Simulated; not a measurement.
# Ba_Al in AlN: formation energy and charge states

Ba on an Al site (Ba_Al) in AlN (P6₃mc), in a supercell of 72 atoms. The total energies were computed with r²SCAN. Formation energies are given with chemical potentials of the pure elements. For Al that is the Al-rich limit. Other conditions shift all charge states alike, by an amount that depends on the compounds of Ba too. Each straight piece belongs to one charge state, whose charge is the slope; dots mark the transition levels.

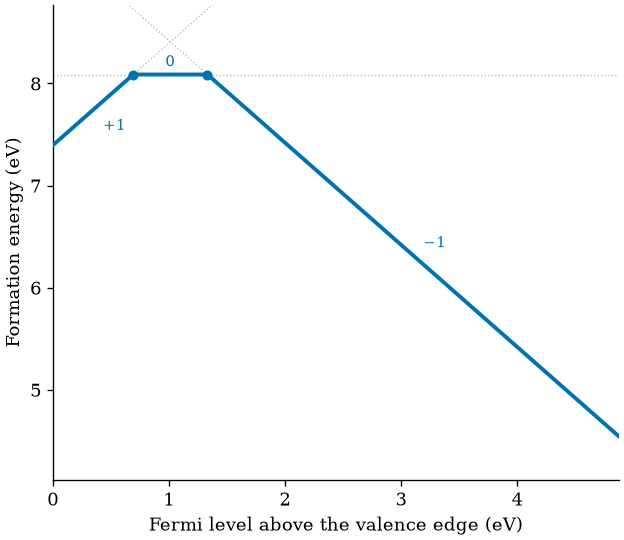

From the valence edge to the conduction edge the lowest charge state goes +1 → 0 → −1. The transition levels are ε(+1/0) = 0.69 eV and ε(0/−1) = 1.33 eV, counted from the valence edge.

Charge states from +1 to −1 were run. The corrections for finite cell size reach 0.62 eV. The gap is 4.88 eV in r²SCAN, as a rule still less than the measured one. The chemical potential of Ba is that of the pure element; where a compound with the host's elements holds it more firmly, the true limit is lower, which raises all these energies alike and leaves the levels alone.

Wall times in the study that this comes from, which may hold more runs than are used here, all on 4 threads of Arm Neoverse V1, shared host:

| run | level | formula | atoms | charge | k-mesh | cutoff | runs | wall time |
| --- | --- | --- | --- | --- | --- | --- | --- | --- |
| relaxation of atoms | r2SCAN | BaAl35N36 | 72 | -1 | 1×1×1 | 500 eV | 1 | 1.9 min |
| relaxation of atoms | r2SCAN, spin-polarised | BaAl35N36 | 72 | 0 | 1×1×1 | 500 eV | 1 | 6.2 min |
| relaxation of atoms | r2SCAN | BaAl35N36 | 72 | +1 | 1×1×1 | 500 eV | 1 | 4.8 min |
| relaxation of atoms | r2SCAN, spin-polarised | BaAl35N36 | 72 | +1 | 1×1×1 | 500 eV | 1 | 5.7 min |
| relaxation of atoms and bands | r2SCAN | AlN | 8 | 0 | 3×3×1 | 500 eV | 1 | 11 s |
| SCF, from a saved state | r2SCAN | BaAl35N36 | 72 | -1 | 2×2×2 | 500 eV | 1 | 90 s |
| SCF, from a saved state | r2SCAN, spin-polarised | BaAl35N36 | 72 | 0 | 2×2×2 | 500 eV | 3 | 3.8 to 4.2 min each |
| SCF and fields at the nuclei, from a saved state | r2SCAN, spin-polarised | BaAl35N36 | 72 | 0 | 2×2×2 | 500 eV | 1 | 4 min |
| SCF, from a saved state | r2SCAN | BaAl35N36 | 72 | +1 | 2×2×2 | 500 eV | 1 | 91 s |
| SCF and fields at the nuclei, from a saved state | r2SCAN, spin-polarised | BaAl35N36 | 72 | +1 | 2×2×2 | 500 eV | 1 | 3.7 min |
| SCF and bands | r2SCAN | AlN | 8 | 0 | 6×6×2 | 500 eV | 1 | 7.8 s |
| place-levels (post-processing) | r2SCAN | BaAl35N36 | 72 | 0 | – | – | 1 | 0.51 s |

Each time is that of one step. Some steps read the files of earlier runs, which need not all be listed here.
